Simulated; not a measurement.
# Run report: GeSi63, single-point calculation (part 1 of 2)

- system: GeSi63 (defect cell, 64 atoms in the cell)
- method: DFT PBE, scalar-relativistic, plane waves, PAW, spin-polarised

The structure derives from a Materials Project entry.

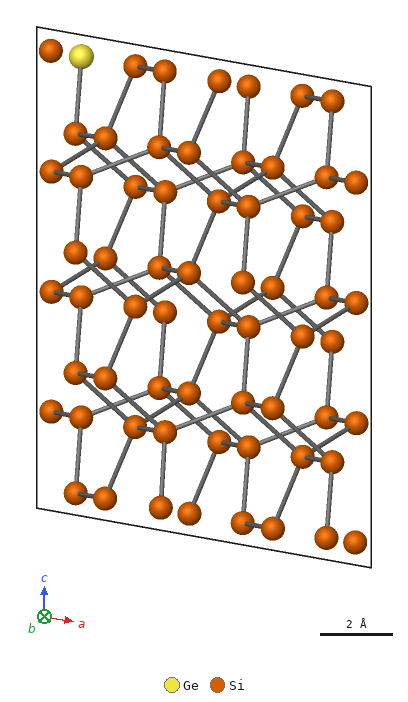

Fig. 1: The input geometry (ball-and-stick view of the cell of the calculation, along the b axis). An atom can appear more than once, as a periodic image.

Input file:
```yaml
crystal:
  lattice:
    - [6.650888, 6.650889, 3.844771]
    - [-9.976333, 3.325444, 1.922386]
    - [3.325444, -9.976333, 9.611928]
  atoms:
    - { symbol: Ge, position: [0.1337720109, 0.953828721, 0.9546926159] }
    - { symbol: Si, position: [0.384353601, 0.7044246115, 0.7043542577] }
    - { symbol: Si, position: [0.1333940064, 0.7052179233, 0.2048331111] }
    - { symbol: Si, position: [0.633403832, 0.4545641522, 0.4547199227] }
    - { symbol: Si, position: [0.8832239986, 0.2048813457, 0.2050082187] }
    - { symbol: Si, position: [0.3827357255, 0.4542743308, 0.9547355054] }
    - { symbol: Si, position: [0.6332081687, 0.2047933584, 0.704662755] }
    - { symbol: Si, position: [0.1335608529, 0.4544086876, 0.4546972142] }
    - { symbol: Si, position: [0.3839207022, 0.2051741594, 0.2053327229] }
    - { symbol: Si, position: [0.1332967217, 0.2041168245, 0.7047081991] }
    - { symbol: Si, position: [0.8833170674, 0.9545318596, 0.4551565332] }
    - { symbol: Si, position: [0.633593812, 0.9543161764, 0.9543956577] }
    - { symbol: Si, position: [0.8830298289, 0.7038601157, 0.7041691465] }
    - { symbol: Si, position: [0.38356946, 0.9545062206, 0.4543856972] }
    - { symbol: Si, position: [0.63362494, 0.7039993265, 0.204890531] }
    - { symbol: Si, position: [0.8838431383, 0.4552721876, 0.9547915156] }
    - { symbol: Si, position: [0.1168700444, 0.5467631622, 0.0453125019] }
    - { symbol: Si, position: [0.3662115342, 0.2950136542, 0.7953439313] }
    - { symbol: Si, position: [0.6163796709, 0.045272859, 0.5453134928] }
    - { symbol: Si, position: [0.1163993066, 0.2952711537, 0.2951928905] }
    - { symbol: Si, position: [0.3709313046, 0.0467548707, 0.0468317385] }
    - { symbol: Si, position: [0.1165874401, 0.0450357945, 0.5452842259] }
    - { symbol: Si, position: [0.8662685319, 0.7950398156, 0.2959883972] }
    - { symbol: Si, position: [0.6170764408, 0.7951827623, 0.7951036509] }
    - { symbol: Si, position: [0.8662461391, 0.5449308858, 0.5449255542] }
    - { symbol: Si, position: [0.3666332152, 0.7953402033, 0.2949744946] }
    - { symbol: Si, position: [0.6156899173, 0.5444496209, 0.0452465634] }
    - { symbol: Si, position: [0.1164674332, 0.7922531669, 0.792323779] }
    - { symbol: Si, position: [0.3667296226, 0.5451180362, 0.5449942977] }
    - { symbol: Si, position: [0.8663148754, 0.2959640981, 0.7950587839] }
    - { symbol: Si, position: [0.6166363759, 0.2955588707, 0.2955426178] }
    - { symbol: Si, position: [0.8657088057, 0.0459421379, 0.0455282965] }
    - { symbol: Si, position: [0.0426449918, 0.1365308063, 0.9555498406] }
    - { symbol: Si, position: [0.2955222293, 0.8837233058, 0.7042947281] }
    - { symbol: Si, position: [0.544781779, 0.6340740799, 0.454950992] }
    - { symbol: Si, position: [0.043995794, 0.8843179931, 0.2059574681] }
    - { symbol: Si, position: [0.2950053553, 0.6344596329, 0.9548731183] }
    - { symbol: Si, position: [0.0448596612, 0.6338508673, 0.4550676423] }
    - { symbol: Si, position: [0.7947335741, 0.3842713578, 0.205253393] }
    - { symbol: Si, position: [0.5443322998, 0.3841050694, 0.7051487953] }
    - { symbol: Si, position: [0.7946223307, 0.1339341652, 0.4551420158] }
    - { symbol: Si, position: [0.2944362029, 0.3839914643, 0.2049900388] }
    - { symbol: Si, position: [0.545962385, 0.1342969201, 0.954867934] }
    - { symbol: Si, position: [0.0449305803, 0.383613258, 0.7048225621] }
    - { symbol: Si, position: [0.2947438405, 0.1340042501, 0.4550647139] }
    - { symbol: Si, position: [0.7950341234, 0.8841706547, 0.7051789355] }
    - { symbol: Si, position: [0.5455368279, 0.8836926709, 0.2051441191] }
    - { symbol: Si, position: [0.7936866465, 0.6337740196, 0.9553264653] }
    - { symbol: Si, position: [0.2061113294, 0.6148592066, 0.7941221281] }
    - { symbol: Si, position: [0.455194981, 0.36570009, 0.5448685133] }
    - { symbol: Si, position: [0.7051436596, 0.115793977, 0.2950337655] }
    - { symbol: Si, position: [0.2045824518, 0.3668119197, 0.0451776616] }
    - { symbol: Si, position: [0.4551166257, 0.1156604999, 0.7948626522] }
    - { symbol: Si, position: [0.205150909, 0.115914876, 0.2949987206] }
    - { symbol: Si, position: [0.9516156928, 0.8654231749, 0.0466993155] }
    - { symbol: Si, position: [0.7050354424, 0.8657989363, 0.5451470384] }
    - { symbol: Si, position: [0.9553987841, 0.6157567717, 0.2949951775] }
    - { symbol: Si, position: [0.4566335208, 0.8655143216, 0.045025298] }
    - { symbol: Si, position: [0.7051982026, 0.6156477072, 0.7949196821] }
    - { symbol: Si, position: [0.2055509438, 0.8655713877, 0.5444531593] }
    - { symbol: Si, position: [0.4550405945, 0.6156279808, 0.2947978693] }
    - { symbol: Si, position: [0.9551936389, 0.3656507854, 0.5447939526] }
    - { symbol: Si, position: [0.7059130953, 0.365938143, 0.0448758172] }
    - { symbol: Si, position: [0.9546573422, 0.1163470717, 0.794791052] }
magnetization:
  spin_polarized: true
basis:
  ecutwfc: 420
  fft_grid_basis: typed
kpoints:
  mp_grid: { grid: [1, 1, 1] }
hamiltonian:
  xc: pbe
  pseudopotentials: { kind: paw }
scf:
  occupations: { method: gaussian, width: 0.05 }
  n_extra_bands: 23
output:
  forces: true
  stress: false
  eigenvalues: true
  bader: false
  write_density: false
  volumetric_format: npy
  populations: true
  band_densities:
    - { e_range: [-1.24, -0.63] }
    - { e_range: [0.63, 1.24] }
    - { e_range: [0.61, 0.83] }
    - { e_range: [-1.01, -0.61] }
    - { e_range: [1.11, 1.6] }
    - { e_range: [-1.78, -1.38] }
  dos:
    e_range: [-30, 8]
    de: 0.02
    method: { smearing: { sigma: 0.03, scheme: gaussian } }
    projected: { site_lists: { Ge: [Ge], Si: [Si] } }
checkpoint:
  read: start.run
  write: ck
  compress: false
  write_wavefunctions: false
  write_every: 100000
```

Run on 4 threads of Arm Neoverse N1, 98 GiB of memory available, shared host.

Command:
```bash
dft run input.yaml --threads 4 --pin off --max-ram 10240MiB --backend cpu --events-out ev --progress --plain --runs-dir out
```

The program's output:
```
Warning: checkpoint.read: spin seed differs: saved 68032fd71065…, current ec00cef56297…; the loaded state replaces the seed-built initial guess (but the starting_ns of a DFT+U solve that opens without the state's occupation matrices), so the run may converge into the producing seed's basin, or, where the symmetry group that follows from this deck's starting moments and starting_ns does not hold the saved magnetisation, lose that magnetisation at its first build. Where atoms have moved since the state was saved, this difference can also decide whether moments are moved with them. A self-consistent run of this deck without the state starts from its starting moments and, under a DFT+U term, its starting_ns
scf.n_extra_bands = 23 over 133 filled bands (N_el = 266.0): the run solves 156 bands
Engine: dft, aarch64-unknown-linux-gnu
Pseudopotentials: kind: paw
Pseudopotential: Ge, paw, valence charge 14, recommended cutoff 420 eV (normal), Ge.paw
Pseudopotential: Si, paw, valence charge 4, recommended cutoff 420 eV (normal), Si.paw
Functional definition: PBE
  parameter kappa = 0.804
  parameter beta = 0.06672455060314922
  exchange = pbe_x(kappa = kappa, mu = beta*pi^2/3)
  correlation = pbe_c(beta = beta)
Crystal: 64 atoms, lattice volume = 1360.567 Å³
Basis set: ecut = 420 eV, 26559 PW (Γ), exchange–correlation on 144×144×192 points (8 copies of the dense FFT grid, shifted against one another)
Bands: 156, of which v1, the nominal top of the filled ones, is band 133 counted from 1 (132 counted from 0)
Symmetry: 1 space group operations
Space group: P1 (ITA 1), of the structure as read, at distance tolerance 1.1e-4 Å
k-points: 1
Non-local potential: Ge, projectors of the file, l = 0: 2, l = 1: 2, l = 2: 3, l = 3: 1
Non-local potential: Si, projectors of the file, l = 0: 2, l = 1: 2, l = 2: 2
PAW form: soft (Blöchl's): semilocal exchange-correlation on the pseudo side does not see the compensation charge
PAW one-centre angular grid: Ge, 590 points (default); XC on 64 Gauss nodes
PAW one-centre angular grid: Si, 110 points (default); XC on 64 Gauss nodes
Initial density: read from a saved state, or passed on in memory by an earlier SCF of this step, an earlier step, the calling program or the single point that the run made first
Stability of the state it starts from, as read at its close in the collinear treatment: not read negative (Ritz values of 1 − χ₀K, real part plus size of imaginary part, from 0.76 to 0.83, by its mixing steps under no symmetry); its run was given moments
Initial wavefunctions: pseudopotential atomic-orbital guess
Functional: x = pbe(κ = 0.804, μ = 0.2195149727645171), c = pbe(β = 0.06672455060314922)
iter 1 solved again at ethr=1.44e-7 eV; its pass at ethr=3.10e-3 eV (dr2=3.83e-4 eV) is discarded
SCF iter   1: F=—  HF=-44343.035681 eV  |F-HF|=—  |Δ(HF+E_count)|=         —  Δρ=2.80e-7 (↑2.80e-7 ↓2.79e-7)  dr2=4.76e-9  dr2_m=7.46e-11  M=0.000 μB ∫|m|=0.000 μB  β_m=0.30  ethr=1.44e-7  ⟨swp⟩=4.0  Hψ=2430  notcnv=0
eigensolver tolerance schedule: the retry pair's looser diagonalisation over-reported the residual by 80363.17 of it (diagonalisation noise at an unbounded share of the residual, at the tolerance the schedule requests for it); recorded, not acted on — ethr = c·dr2/N_el stays at c = 1.0e-1
preconditioner: auto → Resta (q_TF=auto, 2.079 Å⁻¹)  ε∞=6.9  [insulator: Δε(μ)=1.271 eV  Ē_g=6.643 eV  σ=0.050 eV  W_gap=1.00  n_scr=204 (ndim 8)  ℏωp=16.1 eV  f_vac=0.000  D(μ)=0.00/eV (n_scr^D=0)  ε∞_Penn≈6.9]
spin=Collinear: Resta preconditioning applied to the charge; magnetization (m = ρ↑ − ρ↓) channel mixes plain (no charge-response kernel on spin).
SCF iter   2: F=—  HF=-44343.036074 eV  |F-HF|=—  |Δ(HF+E_count)|=   3.93e-4  Δρ=1.12e-7 (↑1.03e-7 ↓1.12e-7)  dr2=8.76e-10  dr2_m=4.81e-11  M=0.000 μB ∫|m|=0.000 μB  β_m=0.28  ethr=1.79e-12  ⟨swp⟩=11.0  Hψ=1398  notcnv=0
SCF iter   3: F=-44343.036074 eV  HF=-44343.036074 eV  |F-HF|=1.16e-10  |Δ(HF+E_count)|=  8.73e-11  Δρ=9.15e-8 (↑8.52e-8 ↓9.15e-8)  dr2=5.49e-10  dr2_m=3.47e-11  M=0.000 μB ∫|m|=0.000 μB  ethr=1.00e-12  ⟨swp⟩=1.0  Hψ=632  notcnv=0
SCF 1 converged in 3 iterations: F = -44343.036074 eV  dr2 = 5.49e-10
  greatest PAW one-centre occupation: 0.998 electrons in one spin orbital (limit 2), on the Ge atom at site 0 (counted from 0), in its partial waves of l = 2
NSCF: frozen V_eff on 1 k-points
SCF converged after 3 iterations
Magnetization: 0.0000 μB (133.0000 up, 133.0000 down)
Absolute magnetization: 0.0000 μB (∫|ρ↑−ρ↓|, with the PAW one-centre terms)
Spin contamination: 0.0000 ħ² per cell (⟨S²⟩ above its minimum at these occupations)
Per-site moments (μB) at R_I (Å): [(9.625687175024687e-7, 0.9767403127828432), (-5.69746782248525e-8, 0.9593199048589206), (-2.293491827298119e-8, 0.9595513191724692), (3.473162260348717e-8, 0.9587898699441422), (-3.712620675395243e-8, 0.9592986714569676), (3.345598366188731e-8, 0.9604034517756096), (3.93305091063246e-8, 0.9603917602350192), (-6.20655607011708e-9, 0.9600813433296507), (3.567103189823418e-7, 0.9584724835011518), (1.6512797326055948e-8, 0.9600540031740522), (-5.890629664174796e-9, 0.9593464165996456), (-8.999796998337016e-8, 0.9597511994243523), (3.7027249042099314e-7, 0.9589298531808865), (3.230974265899616e-8, 0.9599352625248714), (1.84160362866746e-8, 0.9607001288258598), (9.689797385254908e-10, 0.9610380553386774), (-1.1103619226252025e-8, 0.9595513191724692), (1.1450955412611746e-10, 0.9604034517756096), (5.297881445125024e-9, 0.9603917602350192), (-2.5380455678564962e-8, 0.9600813433296507), (-1.3176454841669878e-6, 0.9584724835011518), (-4.365784474326792e-10, 0.9600540031740522), (-6.87126899247999e-9, 0.9593464165996456), (-2.0980228596009618e-8, 0.9597511994243523), (-6.433613006277722e-9, 0.9589298531808865), (-8.304676897766143e-9, 0.9599352625248714), (-2.87876597182241e-8, 0.9607001288258598), (-1.3639089966303494e-6, 0.9700880695648111), (-9.250454287266852e-9, 0.9593199048589206), (-1.750723623934833e-8, 0.9610380553386774), (2.447533633631765e-9, 0.9587898699441422), (7.867292013510546e-7, 0.9592986714569676), (-1.3751721095515192e-6, 0.962462804653304), (4.1902831576471833e-7, 0.9631526815910665), (1.538167923472172e-8, 0.9640916277077568), (3.607392785624795e-7, 0.9620299651300281), (-5.0347111912683506e-8, 0.9644714740079018), (-1.2219732266545319e-8, 0.9638355404651915), (2.3731676896314763e-8, 0.9642978585066496), (6.857478572348416e-9, 0.9640637789366452), (-1.1184320851315065e-8, 0.9639821440292484), (-2.9943959141654544e-8, 0.9643739152295177), (4.405148264351054e-7, 0.9644432426639676), (-2.7724809705431618e-8, 0.9641642996654667), (1.3584586560943682e-8, 0.9639803555709209), (-2.3377963436502638e-8, 0.9638835999436329), (-1.7910245220331737e-8, 0.9632309073167408), (3.4833964253353566e-7, 0.9643527895310465), (4.27199626961162e-7, 0.9644714740079018), (1.5586608829323186e-8, 0.9640637789366452), (1.7426539866297196e-8, 0.9639821440292484), (3.4593989753064606e-7, 0.9641479439380212), (-6.046299164710327e-8, 0.9644432426639676), (-2.1956596975925054e-8, 0.9639803555709209), (-1.3634043957654125e-6, 0.9620299651300281), (1.2820872548603469e-8, 0.9638835999436329), (9.584095233258318e-10, 0.9638355404651915), (4.42250584775861e-7, 0.9632309073167408), (-2.58560470201034e-8, 0.9643527895310465), (-3.482559212433124e-8, 0.9631526815910665), (3.3142724692600448e-9, 0.9640916277077568), (-1.59234065750084e-8, 0.9641642996654667), (-3.0165357789707243e-8, 0.9642978585066496), (3.6360153102776743e-7, 0.962462804653304)]
Free energy (F): -44343.036074 eV
Harris-Foulkes:  -44343.036074 eV  (|F-HF|=1.16e-10)
Internal energy: -44343.036074 eV  (E = F + TS)
E sigma→0 (E₀):  -44343.036074 eV
Fermi energy:    5.990343 eV
```

The run behind this (64 atoms in its input, 3 SCF iterations) took 49 s on 4 threads of Arm Neoverse N1. The machine was shared, so the time is rough. The program was a development build.
